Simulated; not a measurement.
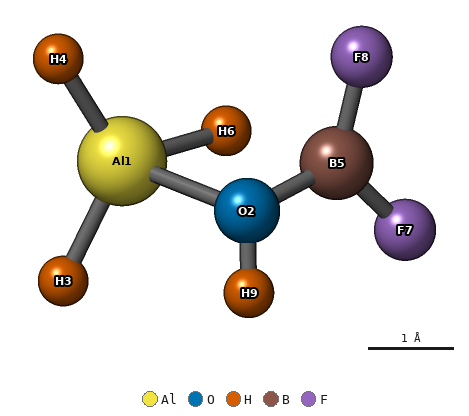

**Figure 1.** The starting structure (ball-and-stick view, seen on its broad side; atoms are numbered from 1 in the order of the input). Sticks mark near contacts. Bond lengths as drawn: Al–H 1.59 to 1.64 Å, Al–O 2.02 Å, B–F 1.32 Å, B–O 1.42 Å and H–O 0.97 Å.

## AlBH4OF2: geometry relaxation

System: AlBH4OF2.
Method: RKS PBE0-D4/def2-TZVP.

The geometry is a transition state displaced along its imaginary mode. The reaction was set up to form Al1–H6 and O2–B5 and to break Al1–O2 and B5–H6 (atoms counted from 1 in the order of the input); sticks are drawn by distance alone. Figures and captions count atoms from 1; the log counts them from 0 in places.

### The input
```yaml
crystal:
  periodic: [false, false, false]
  atoms:
    - {symbol: Al, position_ang: [-1.319544, -0.052462, -0.141138]}
    - {symbol: O, position_ang: [0.504361, -0.884052, 0.068521]}
    - {symbol: H, position_ang: [-1.678419, -0.641523, -1.579947]}
    - {symbol: H, position_ang: [-2.163910, -0.417647, 1.153066]}
    - {symbol: B, position_ang: [1.185769, 0.328410, 0.356721]}
    - {symbol: H, position_ang: [-0.485499, 1.357494, -0.133186]}
    - {symbol: F, position_ang: [1.982433, 0.861760, -0.551908]}
    - {symbol: F, position_ang: [1.214867, 0.700663, 1.617732]}
    - {symbol: H, position_ang: [0.760142, -1.252744, -0.789860]}
basis:
  gaussian: {orbitals: def2-TZVP}
hamiltonian: {xc: pbe0, dispersion: d4}
relax: {f_tol: 0.005, max_steps: 200}
```

Machine: 4 threads of Intel Xeon @ 2.90GHz, 54 GiB of memory available, shared host.

Launched with:
```bash
dft run in.yaml --threads 4 --pin off --events-out ev --progress --plain --max-ram 9574MiB
```

### Output
```
Functional definition: PBE0
  name "PBE0"
  cite "Adamo & Barone, J. Chem. Phys. 110, 6158 (1999) doi:10.1063/1.478522"
  cite "Perdew, Burke & Ernzerhof, Phys. Rev. Lett. 77, 3865 (1996) doi:10.1103/PhysRevLett.77.3865"
  parent pbe
  parameter a = 0.25
  parameter kappa = 0.804
  parameter beta = 0.06672455060314922
  exchange = (1 - a)*pbe_x(kappa = kappa, mu = beta*pi^2/3) + a*exact_x
  correlation = pbe_c(beta = beta)
1087 factors; their error is unknown
mean field evaluation 1: about -14811.5248 eV, gradient 5.4e1 eV
mean field evaluation 2: about -14807.9950 eV, gradient 7.3e1 eV
mean field evaluation 4: about -14815.7387 eV, gradient 2.7e0 eV
mean field evaluation 8: about -14815.7880 eV, gradient 2.5e-2 eV
mean field -14815.78799329 eV, -544.4701662517 hartree, gradient 6.1e-5 eV, S^2 0.000000; 0 other end points of the search recorded, 0 dependent functions left out
the calculation of the forces begins
reference -14815.78802892 eV, -544.4701675611 hartree; 24, 24 occupied and 161, 161 virtual orbitals, 1087 factors
relax step   1: F+E_penalty+E_count = -14815.91539554 eV  Δ(F+E_penalty+E_count) = +0.000e0 eV  max|allowed force component| = 4.851e-1 eV/Å  Δτ_max = 0.0000 Å  (26 SCF iters, accepted)
these checks for a lower state are left out or cut short: starts, cluster_reference, orbital_swaps, neighbouring_geometries, increment
1087 factors; their error is unknown
mean field evaluation 16: about -14815.4959 eV, gradient 1.0e1 eV
mean field -14815.80589532 eV, -544.4708241389 hartree, gradient 1.4e-5 eV, S^2 0.000000; 0 other end points of the search recorded, 0 dependent functions left out
[... from here on the field's lines of each further geometry are left out, up to the last ...]
relax step   2: F+E_penalty+E_count = -14815.93274538 eV  Δ(F+E_penalty+E_count) = -1.735e-2 eV  max|allowed force component| = 4.765e-1 eV/Å  Δτ_max = 0.0873 Å  (28 SCF iters, accepted)
relax step   3: F+E_penalty+E_count = -14816.02149301 eV  Δ(F+E_penalty+E_count) = -8.875e-2 eV  max|allowed force component| = 7.718e-1 eV/Å  Δτ_max = 0.1769 Å  (30 SCF iters, accepted)
relax step   4: F+E_penalty+E_count = -14816.14811433 eV  Δ(F+E_penalty+E_count) = -1.266e-1 eV  max|allowed force component| = 9.284e-1 eV/Å  Δτ_max = 0.1963 Å  (37 SCF iters, accepted)
relax step   5: F+E_penalty+E_count = -14816.24609345 eV  Δ(F+E_penalty+E_count) = -9.798e-2 eV  max|allowed force component| = 9.157e-1 eV/Å  Δτ_max = 0.0792 Å  (29 SCF iters, accepted)
relax step   6: F+E_penalty+E_count = -14816.31517445 eV  Δ(F+E_penalty+E_count) = -6.908e-2 eV  max|allowed force component| = 5.637e-1 eV/Å  Δτ_max = 0.0466 Å  (30 SCF iters, accepted)
relax step   7: F+E_penalty+E_count = -14816.30653125 eV  Δ(F+E_penalty+E_count) = +8.643e-3 eV  max|allowed force component| = 8.394e-1 eV/Å  Δτ_max = 0.1358 Å  (29 SCF iters, rejected (line search))
relax step   8: F+E_penalty+E_count = -14816.34618103 eV  Δ(F+E_penalty+E_count) = -3.101e-2 eV  max|allowed force component| = 2.852e-1 eV/Å  Δτ_max = 0.0663 Å  (28 SCF iters, accepted)
relax step   9: F+E_penalty+E_count = -14816.35295201 eV  Δ(F+E_penalty+E_count) = -6.771e-3 eV  max|allowed force component| = 1.905e-1 eV/Å  Δτ_max = 0.1000 Å  (29 SCF iters, accepted)
relax step  10: F+E_penalty+E_count = -14816.33311691 eV  Δ(F+E_penalty+E_count) = +1.984e-2 eV  max|allowed force component| = 7.775e-1 eV/Å  Δτ_max = 0.0888 Å  (30 SCF iters, rejected (line search))
relax step  11: F+E_penalty+E_count = -14816.35921289 eV  Δ(F+E_penalty+E_count) = -6.261e-3 eV  max|allowed force component| = 4.379e-2 eV/Å  Δτ_max = 0.0431 Å  (30 SCF iters, accepted)
relax step  12: F+E_penalty+E_count = -14816.36018331 eV  Δ(F+E_penalty+E_count) = -9.704e-4 eV  max|allowed force component| = 2.894e-2 eV/Å  Δτ_max = 0.0335 Å  (30 SCF iters, accepted)
relax step  13: F+E_penalty+E_count = -14816.36009222 eV  Δ(F+E_penalty+E_count) = +9.109e-5 eV  max|allowed force component| = 9.605e-2 eV/Å  Δτ_max = 0.0178 Å  (31 SCF iters, rejected (line search))
relax step  14: F+E_penalty+E_count = -14816.36033974 eV  Δ(F+E_penalty+E_count) = -1.564e-4 eV  max|allowed force component| = 8.933e-3 eV/Å  Δτ_max = 0.0086 Å  (32 SCF iters, accepted)
the calculation of the forces begins
reference -14816.23424572 eV, -544.4865657261 hartree; 24, 24 occupied and 161, 161 virtual orbitals, 1087 factors
relax step  15: F+E_penalty+E_count = -14816.36037637 eV  Δ(F+E_penalty+E_count) = -3.663e-5 eV  max|allowed force component| = 3.891e-3 eV/Å  Δτ_max = 0.0064 Å  (32 SCF iters, accepted)
1087 factors; their error is unknown
mean field evaluation 128: about -14816.2342 eV, gradient 2.3e-3 eV
```

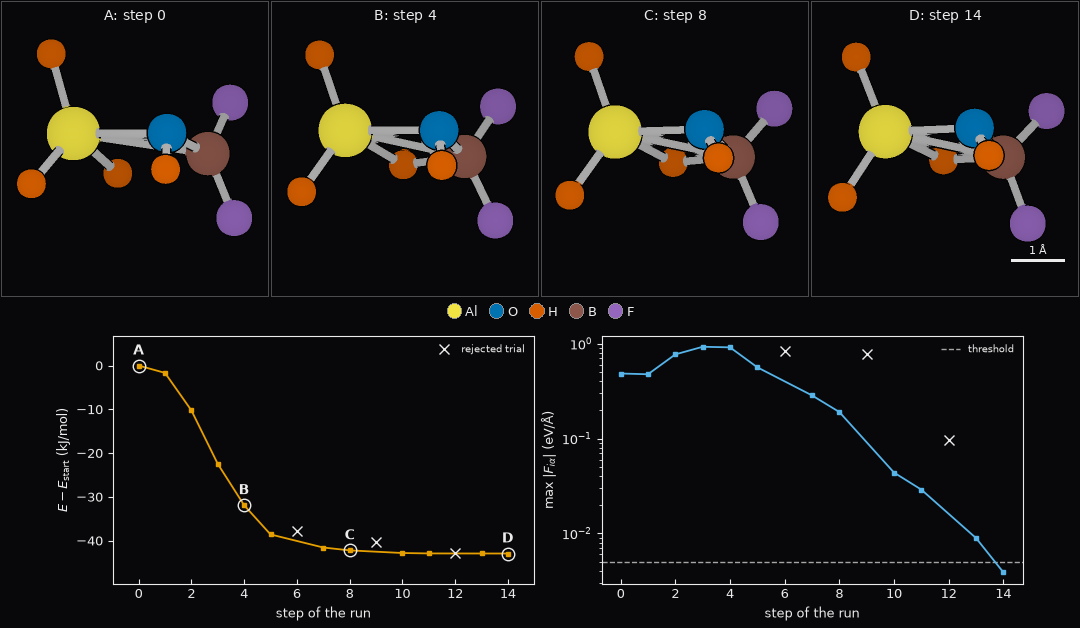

**Figure 2.** Frames of the relaxation (ball-and-stick view, seen at a tilt) above the curves, on which the letters mark them (the first geometry is step 0 here and step 1 in the log).

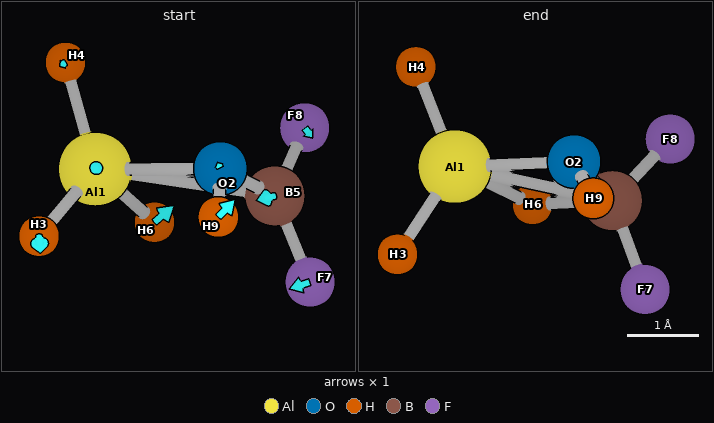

**Figure 3.** Before (left) and after (right) the relaxation, at one scale (ball-and-stick view, seen at a tilt). The teal arrows give the displacements, at true length. Over 14 geometry steps the energy falls by 42.9 kJ/mol. The largest force component goes from 0.49 to 0.0039 eV/Å. The line search rejected the trial steps at points 6, 9, 12 (counted from 0) and went back. The atom that moves furthest after the best rigid fit is H6 (0.41 Å). By element the largest moves are H 0.41 Å, B 0.34 Å, F 0.33 Å, Al 0.21 Å, O 0.11 Å. Among the contacts that change: B5–H6 2.023 → 1.342 Å, Al1–B5 2.583 → 2.356 Å, Al1–O2 2.015 → 1.853 Å, Al1–H6 1.638 → 1.771 Å. New bonds form: B5–H6 (2.02 → 1.34 Å). Among the angles that change: Al1–B5–F8 104.4° → 123.6°, B5–Al1–H6 51.6° → 34.4°, Al1–O2–H9 107.7° → 124.0°. (Atoms are counted from 1 in the order of the input.)

```
mean field -14816.23420999 eV, -544.4865644128 hartree, gradient 7.3e-5 eV, S^2 0.000000; 1 other end points of the search recorded, 0 dependent functions left out
the calculation of the forces begins
reference -14816.23424572 eV, -544.4865657261 hartree; 24, 24 occupied and 161, 161 virtual orbitals, 1087 factors
Total energy: -14816.36041211 eV, -544.4912022551 hartree
Atom 0 at    -1.265658    -0.253033    -0.169086 Å, force    -0.003891    -0.003863    -0.000461 eV/Å
Atom 1 at     0.434002    -0.924951     0.139152 Å, force    -0.002468    -0.003061    -0.000039 eV/Å
Atom 2 at    -1.631620    -0.284516    -1.701373 Å, force    -0.000486     0.000912    -0.000921 eV/Å
Atom 3 at    -2.230944    -0.431323     1.058618 Å, force     0.001720     0.000534    -0.001190 eV/Å
Atom 4 at     0.913900     0.519429     0.279484 Å, force    -0.003080     0.001454     0.003655 eV/Å
Atom 5 at    -0.253687     1.167011     0.143265 Å, force     0.002562    -0.000327     0.000227 eV/Å
Atom 6 at     1.719086     0.851737    -0.757046 Å, force     0.002251     0.001229    -0.001591 eV/Å
Atom 7 at     1.372685     0.776078     1.516942 Å, force     0.003113     0.001498    -0.000531 eV/Å
Atom 8 at     0.942436    -1.420534    -0.509954 Å, force     0.000279     0.001623     0.000851 eV/Å
Dipole moment:    -0.225228    -0.447312    -0.278355 e Å
```

### Trajectory as extended XYZ (Å, eV, eV/Å), 15 frames, from step=1 to step=15
```
9
Properties=species:S:1:pos:R:3:forces:R:3 step=1 energy=-14815.91540
Al   -1.3195   -0.0525   -0.1411   -0.1610  -0.0955  -0.0052
O     0.5044   -0.8841    0.0685    0.3521  -0.0068  -0.1247
H    -1.6784   -0.6415   -1.5799    0.0261   0.0840   0.0417
H    -2.1639   -0.4176    1.1531    0.0521   0.0654  -0.0696
B     1.1858    0.3284    0.3567   -0.4851   0.3936  -0.1178
H    -0.4855    1.3575   -0.1332    0.0500  -0.1246   0.0817
F     1.9824    0.8618   -0.5519    0.0475  -0.2473   0.1901
F     1.2149    0.7007    1.6177    0.1631  -0.1012  -0.1455
H     0.7601   -1.2527   -0.7899   -0.0447   0.0323   0.1493
9
Properties=species:S:1:pos:R:3:forces:R:3 step=2 energy=-14815.93275
Al   -1.3437   -0.0787   -0.1437    0.1128  -0.3530   0.0480
O     0.5080   -0.8583    0.0760   -0.3155  -0.2074  -0.2769
H    -1.6866   -0.6227   -1.5997    0.0083   0.1067   0.0377
H    -2.1886   -0.4255    1.1473    0.0023   0.0543  -0.0395
B     1.1345    0.3927    0.3273    0.2514  -0.1037   0.0645
H    -0.4976    1.3178   -0.0885    0.4765   0.0999   0.0783
F     2.0411    0.8093   -0.5506   -0.4039   0.1314   0.0263
F     1.2575    0.7070    1.6019   -0.1605   0.2590  -0.0431
H     0.7755   -1.2417   -0.7700    0.0285   0.0127   0.1048
9
Properties=species:S:1:pos:R:3:forces:R:3 step=3 energy=-14816.02149
Al   -1.3419   -0.0996   -0.1397    0.4522  -0.3832   0.0701
O     0.5095   -0.8693    0.0835   -0.3640  -0.7718  -0.2978
H    -1.6860   -0.5784   -1.6173   -0.0005   0.1381   0.0713
H    -2.2037   -0.4119    1.1466   -0.0032   0.0828  -0.0517
B     1.0917    0.4100    0.3125   -0.4496   0.4987  -0.1350
H    -0.3605    1.2200   -0.0344    0.2973   0.3202  -0.0200
F     1.9858    0.8381   -0.5759   -0.1323   0.0357  -0.0753
F     1.2204    0.7466    1.5823    0.1132   0.1105   0.3219
H     0.7849   -1.2555   -0.7576    0.0869  -0.0310   0.1165
9
Properties=species:S:1:pos:R:3:forces:R:3 step=4 energy=-14816.14811
Al   -1.3123   -0.1410   -0.1301    0.7147  -0.5560  -0.0003
O     0.5244   -0.9102    0.0999   -0.7698  -0.9284  -0.2668
H    -1.6754   -0.4978   -1.6383    0.0347   0.1855   0.1515
H    -2.2119   -0.3788    1.1425    0.0474   0.1289  -0.0491
B     0.9872    0.4459    0.2858   -0.3762   0.7390  -0.1230
H    -0.1984    1.1287    0.0282   -0.4298   0.5049  -0.2683
F     1.8838    0.8703   -0.6150    0.2311  -0.0005  -0.3110
F     1.1800    0.7770    1.5593    0.3870  -0.0267   0.7751
H     0.8228   -1.2941   -0.7323    0.1608  -0.0465   0.0918
9
Properties=species:S:1:pos:R:3:forces:R:3 step=5 energy=-14816.24609
Al   -1.2847   -0.1959   -0.1277    0.5497  -0.3445  -0.0219
O     0.5339   -0.9470    0.1122   -0.9157  -0.2869  -0.1989
H    -1.6566   -0.4221   -1.6522    0.0244   0.0388   0.1189
H    -2.1975   -0.3481    1.1438    0.0355   0.0089  -0.0285
B     0.9441    0.4565    0.2779    0.0681   0.6458   0.1582
H    -0.2224    1.1417    0.0341   -0.2140   0.1093  -0.1692
F     1.8358    0.8745   -0.6409    0.0870  -0.0572  -0.1975
F     1.1873    0.7766    1.5598    0.2056  -0.1262   0.2681
H     0.8602   -1.3362   -0.7070    0.1593   0.0120   0.0708
9
Properties=species:S:1:pos:R:3:forces:R:3 step=6 energy=-14816.31517
Al   -1.2606   -0.2351   -0.1348    0.2279  -0.1776   0.0121
O     0.4969   -0.9517    0.1198   -0.5637   0.0219  -0.2010
H    -1.6320   -0.3871   -1.6592   -0.0206  -0.0104   0.0051
H    -2.1793   -0.3524    1.1314   -0.0135  -0.0214   0.0071
B     0.9171    0.4836    0.2796    0.3580   0.4398   0.3498
H    -0.2422    1.1642    0.0356    0.0524  -0.0754   0.0102
F     1.8085    0.8670   -0.6644   -0.1036  -0.1003   0.0035
F     1.2277    0.7668    1.5687   -0.0621  -0.1369  -0.3160
H     0.8642   -1.3553   -0.6766    0.1252   0.0603   0.1291
9
Properties=species:S:1:pos:R:3:forces:R:3 step=7 energy=-14816.30653 accepted=F
Al   -1.3007   -0.3054   -0.1469    0.6824   0.4047  -0.2194
O     0.4484   -0.9384    0.0828    0.0943   0.0840   0.0513
H    -1.7100   -0.3456   -1.6749   -0.0320  -0.0759   0.1135
H    -2.1920   -0.3418    1.1409   -0.0197  -0.1148   0.0284
B     0.9301    0.5119    0.2861   -0.8394  -0.0510  -0.3686
H    -0.2176    1.1627    0.0349   -0.1653  -0.0982  -0.0077
F     1.8249    0.8388   -0.6722    0.1369  -0.0259   0.0273
F     1.2344    0.7538    1.5625    0.3259   0.0222   0.3697
H     0.9828   -1.3362   -0.6132   -0.1832  -0.1450   0.0054
9
Properties=species:S:1:pos:R:3:forces:R:3 step=8 energy=-14816.34618
Al   -1.2563   -0.2677   -0.1492   -0.1392   0.0552  -0.0541
O     0.4410   -0.9359    0.1053    0.2852  -0.1305  -0.1967
H    -1.6583   -0.3676   -1.6698   -0.0287   0.0119   0.0012
H    -2.1731   -0.3623    1.1242    0.0015  -0.0104  -0.0239
B     0.9050    0.5179    0.2833    0.1773  -0.0271   0.1379
H    -0.2236    1.1662    0.0495   -0.1460   0.0945   0.0043
F     1.8015    0.8470   -0.6782   -0.0592  -0.0364   0.0441
F     1.2524    0.7555    1.5651    0.0115  -0.0149  -0.1396
H     0.9116   -1.3531   -0.6303   -0.1024   0.0578   0.2267
9
Properties=species:S:1:pos:R:3:forces:R:3 step=9 energy=-14816.35295
Al   -1.2691   -0.2488   -0.1776    0.1002  -0.0523   0.0996
O     0.4407   -0.9234    0.1148   -0.0692  -0.0658  -0.1611
H    -1.6822   -0.3345   -1.6956    0.0197   0.0352  -0.0061
H    -2.1875   -0.4052    1.0910   -0.0052   0.0169  -0.0451
B     0.9114    0.5236    0.2853    0.0543  -0.1330   0.0330
H    -0.2462    1.1922    0.0993    0.0375  -0.1449   0.0050
F     1.7673    0.8462   -0.7096    0.0356   0.1052  -0.0798
F     1.3202    0.7573    1.5459   -0.0441   0.0492  -0.0360
H     0.9455   -1.4075   -0.5535   -0.1289   0.1895   0.1905
9
Properties=species:S:1:pos:R:3:forces:R:3 step=10 energy=-14816.33312 accepted=F
Al   -1.2586   -0.2745   -0.1764   -0.1878   0.2361  -0.0437
O     0.4411   -0.9245    0.1153   -0.4369   0.4440   0.7002
H    -1.7019   -0.2592   -1.6900    0.0874  -0.0743  -0.0089
H    -2.2208   -0.4147    1.0581    0.0358  -0.0771   0.0368
B     0.9256    0.5058    0.2717   -0.3455   0.3833   0.0966
H    -0.2542    1.1511    0.1148    0.0749  -0.0232   0.0091
F     1.7427    0.8671   -0.7426    0.0609  -0.1085  -0.0176
F     1.3438    0.7674    1.5226    0.0958  -0.0514   0.0050
H     0.9824   -1.4186   -0.4735    0.6154  -0.7290  -0.7775
9
Properties=species:S:1:pos:R:3:forces:R:3 step=11 energy=-14816.35921
Al   -1.2680   -0.2520   -0.1719    0.0109  -0.0086  -0.0094
O     0.4338   -0.9228    0.1212    0.0203   0.0016   0.0318
H    -1.6632   -0.2958   -1.6970    0.0069   0.0038   0.0026
H    -2.2065   -0.4215    1.0770   -0.0136   0.0002  -0.0038
B     0.9152    0.5191    0.2791   -0.0304   0.0025   0.0218
H    -0.2504    1.1690    0.1131    0.0253   0.0044   0.0177
F     1.7477    0.8554   -0.7335   -0.0056  -0.0023  -0.0023
F     1.3408    0.7688    1.5310   -0.0055  -0.0040  -0.0438
H     0.9508   -1.4204   -0.5189   -0.0083   0.0024  -0.0146
9
Properties=species:S:1:pos:R:3:forces:R:3 step=12 energy=-14816.36018
Al   -1.2638   -0.2541   -0.1676   -0.0143   0.0004  -0.0134
O     0.4356   -0.9266    0.1390   -0.0097   0.0093   0.0057
H    -1.6300   -0.2931   -1.7007    0.0007   0.0016   0.0117
H    -2.2265   -0.4245    1.0625   -0.0059  -0.0034   0.0026
B     0.9143    0.5197    0.2814   -0.0289  -0.0220  -0.0072
H    -0.2536    1.1670    0.1387    0.0132   0.0032   0.0064
F     1.7222    0.8515   -0.7525    0.0164   0.0082  -0.0056
F     1.3664    0.7749    1.5211    0.0084   0.0069   0.0013
H     0.9356   -1.4149   -0.5219    0.0201  -0.0043  -0.0015
9
Properties=species:S:1:pos:R:3:forces:R:3 step=13 energy=-14816.36009 accepted=F
Al   -1.2668   -0.2551   -0.1686    0.0133   0.0129   0.0022
O     0.4359   -0.9219    0.1398   -0.0275  -0.0960  -0.0385
H    -1.6338   -0.2816   -1.7007    0.0029  -0.0055  -0.0008
H    -2.2340   -0.4322    1.0580    0.0084  -0.0026  -0.0011
B     0.9133    0.5195    0.2788    0.0357   0.0227   0.0017
H    -0.2518    1.1650    0.1417   -0.0275   0.0207   0.0035
F     1.7196    0.8517   -0.7573    0.0036   0.0084  -0.0080
F     1.3733    0.7750    1.5161    0.0053   0.0177   0.0156
H     0.9446   -1.4206   -0.5076   -0.0142   0.0218   0.0255
9
Properties=species:S:1:pos:R:3:forces:R:3 step=14 energy=-14816.36034
Al   -1.2655   -0.2531   -0.1686   -0.0006  -0.0016  -0.0006
O     0.4345   -0.9256    0.1380   -0.0020   0.0014  -0.0002
H    -1.6323   -0.2894   -1.7006   -0.0012   0.0029  -0.0005
H    -2.2289   -0.4282    1.0608   -0.0002   0.0000  -0.0006
B     0.9139    0.5189    0.2800   -0.0018   0.0089   0.0018
H    -0.2526    1.1677    0.1409   -0.0038  -0.0050  -0.0025
F     1.7220    0.8522   -0.7541    0.0001  -0.0043  -0.0009
F     1.3688    0.7755    1.5189    0.0058  -0.0022   0.0018
H     0.9404   -1.4180   -0.5154    0.0037  -0.0003   0.0015
9
Properties=species:S:1:pos:R:3:forces:R:3 step=15 energy=-14816.36038
Al   -1.2657   -0.2530   -0.1691   -0.0039  -0.0039  -0.0005
O     0.4340   -0.9250    0.1392   -0.0025  -0.0031   0.0000
H    -1.6316   -0.2845   -1.7014   -0.0005   0.0009  -0.0009
H    -2.2309   -0.4313    1.0586    0.0017   0.0005  -0.0012
B     0.9139    0.5194    0.2795   -0.0031   0.0015   0.0037
H    -0.2537    1.1670    0.1433    0.0026  -0.0003   0.0002
F     1.7191    0.8517   -0.7570    0.0023   0.0012  -0.0016
F     1.3727    0.7761    1.5169    0.0031   0.0015  -0.0005
H     0.9424   -1.4205   -0.5100    0.0003   0.0016   0.0009
```

### Summary

- outcome: converged
- total energy: −14816.3604 eV
- mean-field energy: −14816.2342 eV
- dispersion energy: −0.1262 eV
- SCF solution under orbital rotations: stable
- largest force (length of the vector) at the end: 0.006 eV/Å
- dipole moment: 2.75 D
- wall time: 38 s (CPU time 2.2 min)
- peak memory: 0.44 GiB
